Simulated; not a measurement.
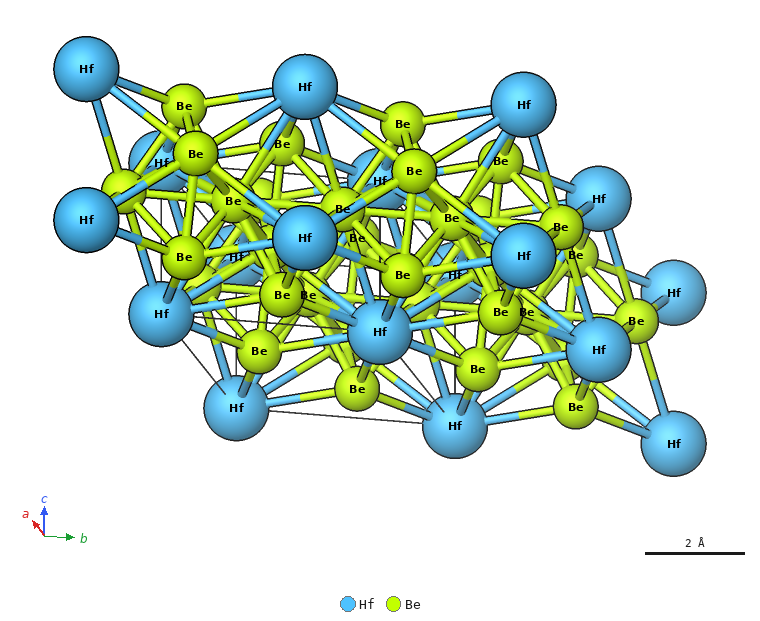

The structure (ball-and-stick view of the cell of the calculation, repeated 2 × 2 × 1, seen at an oblique angle). An atom can appear more than once, as a periodic image.

Single-point calculation of HfBe5

System: HfBe5 (P6/mmm, 6 atoms in the cell).
Method: DFT PBE, scalar-relativistic, plane waves, PAW, no spin polarisation.

The structure derives from a Materials Project entry.

## Input file
```yaml
crystal:
  lattice:
    - [4.5194023444, 0.0, 0.0]
    - [-2.2597011722, 3.9139172402, 0.0]
    - [0.0, 0.0, 3.43969043]
  atoms:
    - { symbol: Hf, position: [0.0, 0.0, 0.0] }
    - { symbol: Be, position: [0.33333333, 0.66666667, 0.0] }
    - { symbol: Be, position: [0.66666667, 0.33333333, 0.0] }
    - { symbol: Be, position: [0.5, 0.0, 0.5] }
    - { symbol: Be, position: [0.5, 0.5, 0.5] }
    - { symbol: Be, position: [0.0, 0.5, 0.5] }
basis:
  ecutwfc: 420
  fft_grid_basis: typed
kpoints:
  mp_grid: { grid: [9, 9, 10] }
hamiltonian:
  xc: pbe
  pseudopotentials: { kind: paw }
scf:
  occupations: { method: gaussian, width: 0.05 }
output:
  forces: true
  stress: true
  eigenvalues: true
  bader: true
  write_density: true
  volumetric_format: npy
  elf: true
```

Command:
```bash
dft run input.yaml --threads 2 --pin off --max-ram 4096MiB --backend cpu --events-out ev --progress --plain --runs-dir out
```

## Log
```
Engine: dft, x86_64-unknown-linux-gnu
Pseudopotentials: kind: paw
Pseudopotential: Hf, paw, valence charge 26, recommended cutoff 420 eV (normal), Hf.paw
Pseudopotential: Be, paw, valence charge 2, recommended cutoff 420 eV (normal), Be.paw
Functional definition: PBE
  parameter kappa = 0.804
  parameter beta = 0.06672455060314922
  exchange = pbe_x(kappa = kappa, mu = beta*pi^2/3)
  correlation = pbe_c(beta = beta)
Crystal: 6 atoms, lattice volume = 60.843 Å³
Basis set: ecut = 420 eV, 1217 PW (Γ), exchange–correlation on 64×64×48 points (8 copies of the dense FFT grid, shifted against one another)
Bands: 24, of which v1, the nominal top of the filled ones, is band 18 counted from 1 (17 counted from 0)
Symmetry: 24 space group operations
Space group: P6/mmm (ITA 191), of the structure as read, at distance tolerance 3.9e-5 Å
k-points: 72 of 810
Non-local potential: Hf, projectors of the file, l = 0: 3, l = 1: 2, l = 2: 2, l = 3: 3
Non-local potential: Be, projectors of the file, l = 0: 2, l = 1: 2, l = 2: 1
PAW form: soft (Blöchl's): semilocal exchange-correlation on the pseudo side does not see the compensation charge
PAW one-centre angular grid: Hf, 590 points (default); XC on 64 Gauss nodes
PAW one-centre angular grid: Be, 110 points (default); XC on 64 Gauss nodes
Initial density: superposition of atomic densities (neutral atoms: chi_scale 0, normalization atom), corrected by the library's trained network
Initial wavefunctions: pseudopotential atomic-orbital guess
Functional: x = pbe(κ = 0.804, μ = 0.2195149727645171), c = pbe(β = 0.06672455060314922)
SCF iter   1: F=—  HF=-16186.540082 eV  |F-HF|=—  |Δ(HF+E_count)|=         —  Δρ=2.47e-3  dr2=3.90e-3  ethr=1.77e-3  ⟨swp⟩=5.8  Hψ=7870  notcnv=0  defer=2
preconditioner: auto → Kerker (q_TF=auto, 2.500 Å⁻¹)  [metal: Δε(μ)=0.026 eV  Ē_g=11.261 eV  σ=0.050 eV  W_gap=0.28  n_scr=20 (ndim 8)  ℏωp=25.2 eV  f_vac=0.000  D(μ)=2.03/eV (n_scr^D=20)]
SCF iter   2: F=—  HF=-16186.539483 eV  |F-HF|=—  |Δ(HF+E_count)|=   5.99e-4  Δρ=1.55e-3  dr2=1.68e-3  ethr=1.08e-5  ⟨swp⟩=1.2  Hψ=2315  notcnv=0  defer=11
SCF iter   3: F=—  HF=-16186.539091 eV  |F-HF|=—  |Δ(HF+E_count)|=   3.92e-4  Δρ=2.14e-4  dr2=4.37e-5  ethr=4.66e-6  ⟨swp⟩=2.0  Hψ=2006  notcnv=0  defer=11
SCF iter   4: F=—  HF=-16186.539146 eV  |F-HF|=—  |Δ(HF+E_count)|=   5.52e-5  Δρ=1.08e-4  dr2=5.62e-6  ethr=1.21e-7  ⟨swp⟩=2.0  Hψ=2667  notcnv=0  defer=11
SCF iter   5: F=—  HF=-16186.539145 eV  |F-HF|=—  |Δ(HF+E_count)|=   9.31e-7  Δρ=4.54e-5  dr2=1.69e-6  ethr=1.56e-8  ⟨swp⟩=2.0  Hψ=2496  notcnv=0  defer=11
SCF iter   6: F=-16186.539144 eV  HF=-16186.539144 eV  |F-HF|=2.42e-8  |Δ(HF+E_count)|=   1.84e-6  Δρ=9.19e-6  dr2=4.99e-8  ethr=2.78e-10  ⟨swp⟩=6.1  Hψ=8356  notcnv=0
SCF 1 converged in 6 iterations: F = -16186.539144 eV  dr2 = 4.99e-8
  greatest PAW one-centre occupation: 0.998 electrons in one spin orbital (limit 2), on the Hf atom at site 0 (counted from 0), in its partial waves of l = 0
```

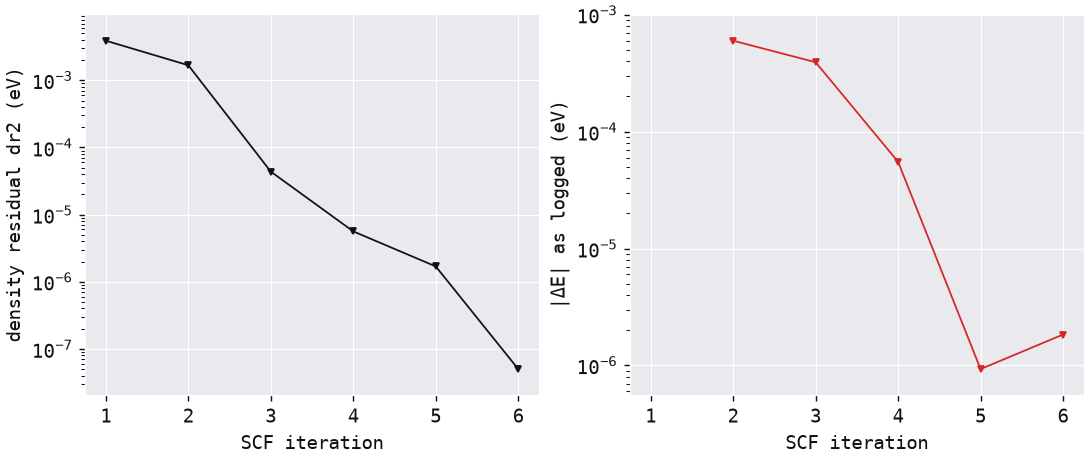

Convergence of the self-consistent field: density residual dr2 and size of the energy change against the SCF iteration. The residual falls at every step.

```
SCF converged after 6 iterations
Free energy (F): -16186.539144 eV
Harris-Foulkes:  -16186.539144 eV  (|F-HF|=2.42e-8)
Internal energy: -16186.536724 eV  (E = F + TS)
E sigma→0 (E₀):  -16186.537934 eV
Entropy (-TS):   -0.002419 eV (-0.403 meV/atom)
Fermi energy:    11.877275 eV
--- Per-component energies (eV) ---
  E_band       = -87.766693
  E_kinetic    = 527.260905
  E_local      = -6856.440778  (includes V_loc(G=0)·N_el)
  E_nonlocal   = -1221.347252
  E_hartree    = 3208.148573
  E_xc         = -398.778414
  E_vxc        = -370.064007  (∫ρ·V_xc dr)
  E_paw        = -7225.273419  (= ΣΔE_a)
  E_vpaw       = 1416.528566  (= ΣTr[D̂ρ^β])
  E_aug_tail   = -0.000004  (compensation charges beyond the density's cutoff)
  E_ewald      = -4220.106336
  E_smearing   = -0.002419  (= −TS)
  E_closure    = 0.000000  (closes the sum)
  Σ components = -16186.539144   (vs F -16186.539144, Δ=0.00e0)
--- Forces (eV/Å), atoms counted from 1 ---
  atom   1  Hf     0.00000000     0.00000000     0.00000000
  atom   2  Be     0.00000000     0.00000000     0.00000000
  atom   3  Be     0.00000000    -0.00000000     0.00000000
  atom   4  Be     0.00000000    -0.00000000     0.00000000
  atom   5  Be     0.00000000     0.00000000     0.00000000
  atom   6  Be     0.00000000    -0.00000000     0.00000000
  max |Σ_I F_I| component: 6.94e-18 eV/Å
--- Stress (GPa, compression-positive) ---
        0.454720       0.000000       0.000000
       -0.000000       0.454720       0.000000
        0.000000       0.000000      -0.171715
  P = ⅓ Tr σ = 0.2459 GPa (2.459 kbar)
--- Band table (eV; the first three rows and the last of 72) ---
  k-point 0: bands = ["-49.6446", "-18.3839", "-18.3839", "-18.1722", "0.3542", "0.3666", "0.3768", "0.3768", "0.3802", "0.3802", "0.3945", "2.3570", "8.4354", "8.4460", "8.4460", "10.4582", "10.8084", "11.0591", "11.0591", "14.8058", "14.8058", "16.4887", "17.4814", "18.4095"]
  k-point 1: bands = ["-49.6440", "-18.3818", "-18.3818", "-18.1910", "0.3545", "0.3667", "0.3783", "0.3783", "0.3796", "0.3796", "0.3922", "2.4680", "8.4600", "8.4857", "8.4857", "9.5725", "10.9356", "10.9356", "11.5412", "14.9013", "14.9013", "16.9893", "17.1541", "17.9744"]
  k-point 2: bands = ["-49.6424", "-18.3763", "-18.3763", "-18.2396", "0.3552", "0.3668", "0.3782", "0.3782", "0.3824", "0.3824", "0.3866", "2.7941", "8.3727", "8.5269", "8.5941", "8.5941", "10.6357", "10.6357", "12.5331", "15.1580", "15.1580", "16.4624", "17.1232", "17.1232"]
  k-point 71: bands = ["-49.6379", "-18.3753", "-18.3753", "-18.3629", "0.3596", "0.3603", "0.3737", "0.3737", "0.3768", "0.3911", "0.3911", "6.2852", "6.2852", "7.3812", "7.3812", "8.2384", "9.6087", "12.4978", "12.4978", "13.3178", "13.3178", "17.2466", "18.4319", "19.6568"]
--- Bader charges: 6 sites ---
  site symbol  charge [e]  shift [e]
     0     Hf      1.2281     0.0000
     1     Be     -1.3039     0.0050
     2     Be     -1.3039     0.0050
     3     Be      0.4599     0.0034
     4     Be      0.4599     0.0034
     5     Be      0.4599     0.0034
  estimated error of the sums over rays = 1.5e-3 e
```

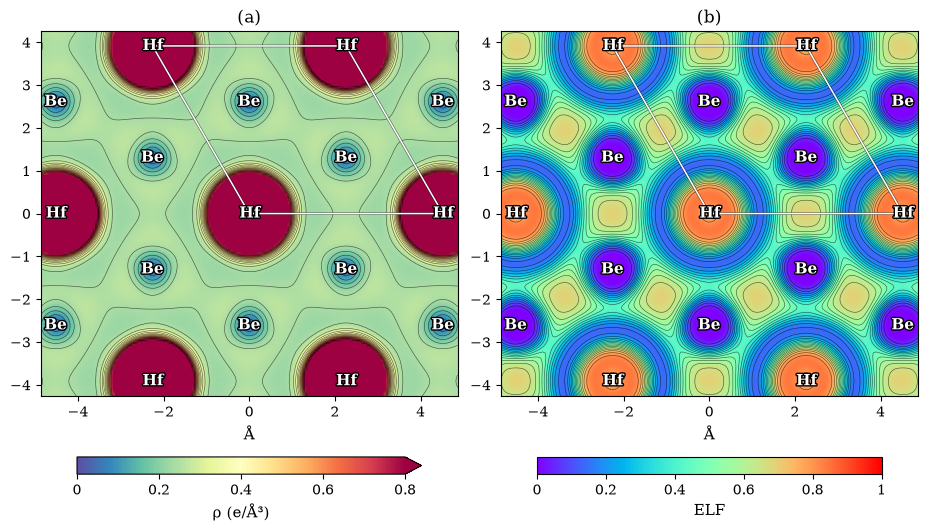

(a) valence electron density; (b) ELF on the (001) plane of the conventional cell. Hf–Be (2.61 Å): the density is about 0.25 e/Å³ at the midpoint; the ELF is about 0.15 at the midpoint; no localised pair between them. Away from the nuclei the density in this plane falls to 0.22 e/Å³ at its lowest. The strong features right at Hf lie inside the PAW spheres (semicore, d or f shells) and say nothing about bonding. The fields are those of the smooth PAW valence density.

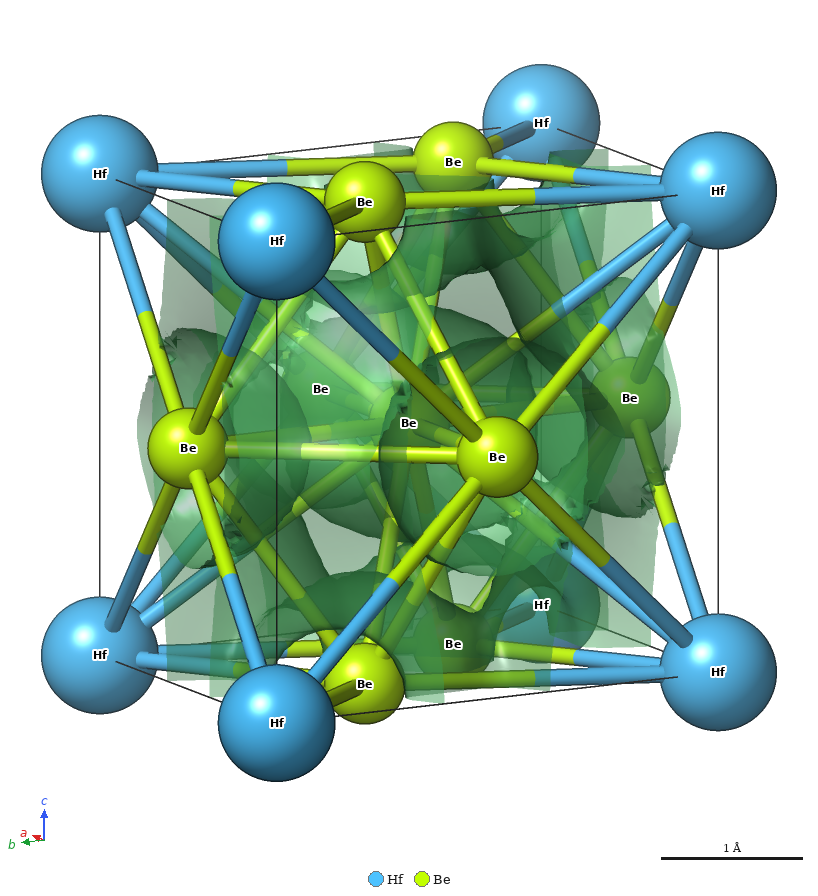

Isosurface of the electron localisation function at 0.55 (green), seen at an oblique angle. Core shells and regions of very low density are left out. Sticks mark near contacts. The outline is the cell set on symmetry axes. The ELF exceeds this value in one network that runs through the whole crystal, counted in one cell of 6 atoms. Along the contacts the grid gives the following. Be–Be (2.16 Å): the ELF peaks at about 0.65 between the atoms. Hf–Be (2.61 Å): the ELF is about 0.15 at the midpoint; no shared electron pair.

## Results in brief

```json
{"quantity": "outcome", "value": "converged"}
{"quantity": "space group (tolerance 0.01 Å)", "value": "P6/mmm (191)"}
{"quantity": "electrons treated", "value": "36"}
{"quantity": "free energy", "value": "−16186.5391 eV"}
{"quantity": "Fermi energy", "value": "11.877 eV"}
{"quantity": "gap on the k-point mesh", "value": "none (metallic)"}
{"quantity": "pressure", "value": "0.25 GPa"}
{"quantity": "largest force (length of the vector)", "value": "under 0.001 eV/Å"}
{"quantity": "hardware", "value": "2 threads of Intel Xeon @ 2.50GHz (Skylake/Cascade Lake), 189 GiB of memory available, shared host"}
{"quantity": "wall time", "value": "2 min (CPU time 4 min)"}
{"quantity": "peak memory", "value": "0.43 GiB"}
```

## Remarks

Spin–orbit coupling is left out, which matters for Hf.
